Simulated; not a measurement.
Single-point calculation of C2H6O2Si

- system: C2H6O2Si (Si(OAc)H3)
- method: RKS r2SCAN50-d3bj/def2-SVPD

Some settings of this run were made unusual or wrong on purpose. The geometry comes from this level: r2SCAN-D4/def2-SVP.

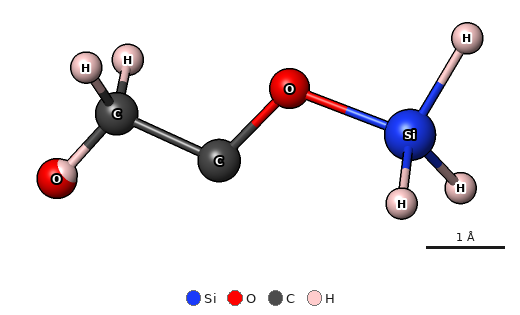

The input geometry (ball-and-stick view, seen at a tilt). Bond lengths as drawn: C–C 1.50 Å, C–H 1.10 Å, C–O 1.18 to 1.35 Å, H–O 0.09 Å, H–Si 1.49 Å and O–Si 1.72 Å.

### Input
```yaml
crystal:
  periodic: [false, false, false]
  atoms:
    - {symbol: Si, position_ang: [-0.322198, -0.622826, -1.879108]}
    - {symbol: O, position_ang: [-0.336885, -0.609516, -0.157235]}
    - {symbol: C, position_ang: [0.244263, 0.456348, 0.433279]}
    - {symbol: C, position_ang: [0.190889, 0.387036, 1.929751]}
    - {symbol: O, position_ang: [0.704751, 1.329953, 2.414047]}
    - {symbol: H, position_ang: [0.654751, 1.279953, 2.364047]}
    - {symbol: H, position_ang: [0.711424, -0.519419, 2.274662]}
    - {symbol: H, position_ang: [-0.855263, 0.298008, 2.259276]}
    - {symbol: H, position_ang: [1.072872, -0.657215, -2.389633]}
    - {symbol: H, position_ang: [-1.081931, 0.535634, -2.416488]}
    - {symbol: H, position_ang: [-1.022059, -1.893961, -2.199673]}
basis:
  gaussian: {orbitals: def2-SVPD, final_grid: {core_spheres: 20, valence_spheres: 16, degree: 47}, point_charges: [{charge: -1.00, position_ang: [5.343, -0.128, 0.089]}]}
hamiltonian: {xc: {name: r2SCAN50}, dispersion: d3bj}
scf: {omitted_lower_state_checks: [starts]}
output: {forces: true}
```

Run on 4 threads of Arm Neoverse V2, 23 GiB of memory available, shared host.

Command:
```bash
dft run in.yaml --threads 4 --pin off --events-out ev --progress --plain --max-ram 3916MiB
```

### Log
```
Warning: the engine holds no damping parameters fitted to this dispersion correction and functional, so the run takes those fitted to r2scan50 beside the three-body term, which d3bj leaves out (hamiltonian.dispersion, under Limitations)
Functional definition: r2SCAN50
  name "r2SCAN50"
  cite "Bursch, Neugebauer, Ehlert & Grimme, J. Chem. Phys. 156, 134105 (2022) doi:10.1063/5.0086040"
  cite "Furness, Kaplan, Ning, Perdew & Sun, J. Phys. Chem. Lett. 11, 8208 (2020) doi:10.1021/acs.jpclett.0c02405"
  cite "Furness, Kaplan, Ning, Perdew & Sun, J. Phys. Chem. Lett. 11, 9248 (2020) doi:10.1021/acs.jpclett.0c03077"
  parent r2scan
  parameter a = 0.5
  parameter k0 = 0.174
  parameter k1 = 0.065
  parameter a1 = 4.9479
  exchange = (1 - a)*r2scan_x(k0 = k0, k1 = k1, a1 = a1) + a*exact_x
  correlation = r2scan_c
these checks for a lower state are left out or cut short: starts
1548 factors; integrals over basis functions are off by at most 8.8e-4 eV
mean field evaluation 1: about -13251.5961 eV, gradient 1.3e2 eV
mean field evaluation 2: about -13244.1430 eV, gradient 1.3e2 eV
mean field evaluation 4: about -13270.2187 eV, gradient 2.3e0 eV
mean field evaluation 8: about -13270.3792 eV, gradient 1.9e-1 eV
mean field evaluation 16: about -13270.3793 eV, gradient 3.5e-4 eV
mean field -13270.37926908 eV, -487.6774431526 hartree, gradient 3.6e-5 eV, S^2 0.000000; 0 other end points of the search recorded, 0 dependent functions left out
the calculation of the forces begins
reference -13270.37927967 eV, -487.6774435419 hartree; 24, 24 occupied and 134, 134 virtual orbitals, 1548 factors
Total energy: -13270.44899592 eV, -487.6800055665 hartree
Atom 0 at    -0.322198    -0.622826    -1.879108 Å, force     0.348385    -0.021294     0.294838 eV/Å
Atom 1 at    -0.336885    -0.609516    -0.157235 Å, force     0.912819     1.716832     1.407587 eV/Å
Atom 2 at     0.244263     0.456348     0.433279 Å, force    -1.123563    -1.501639    -1.584680 eV/Å
Atom 3 at     0.190889     0.387036     1.929751 Å, force    -3.918383    -9.809031    -4.324867 eV/Å
Atom 4 at     0.704751     1.329953     2.414047 Å, force  7775.751016  7770.782774  7777.401194 eV/Å
Atom 5 at     0.654751     1.279953     2.364047 Å, force -7771.144224 -7760.252009 -7772.875923 eV/Å
Atom 6 at     0.711424    -0.519419     2.274662 Å, force    -0.283104    -0.670132    -0.421105 eV/Å
Atom 7 at    -0.855263     0.298008     2.259276 Å, force    -0.335769    -0.271461    -0.247542 eV/Å
Atom 8 at     1.072872    -0.657215    -2.389633 Å, force    -0.282728     0.061060     0.163163 eV/Å
Atom 9 at    -1.081931     0.535634    -2.416488 Å, force     0.079173    -0.141122     0.176888 eV/Å
Atom 10 at    -1.022059    -1.893961    -2.199673 Å, force     0.013562     0.161887     0.018960 eV/Å
Dipole moment:    -0.028779    -0.422449    -0.177450 e Å
Checks for a lower state left out: starts
```

### Outcome

```csv
quantity,value
outcome,converged
total energy,−13270.4490 eV
mean-field energy,−13270.3793 eV
dispersion energy,−0.0697 eV
SCF solution under orbital rotations,stable
largest force (length of the vector),13466.081 eV/Å
dipole moment,2.21 D
wall time,4.5 s (CPU time 16 s)
peak memory,0.44 GiB
```

### Diagnosis

A setting was made wrong on purpose: two atoms are placed far too close. The run converged all the same; its numbers are those of the faulty input and shouldn't be used. The program warns: the dispersion correction has no parameters fitted for this combination and takes those fitted for R2SCAN50 with other terms.
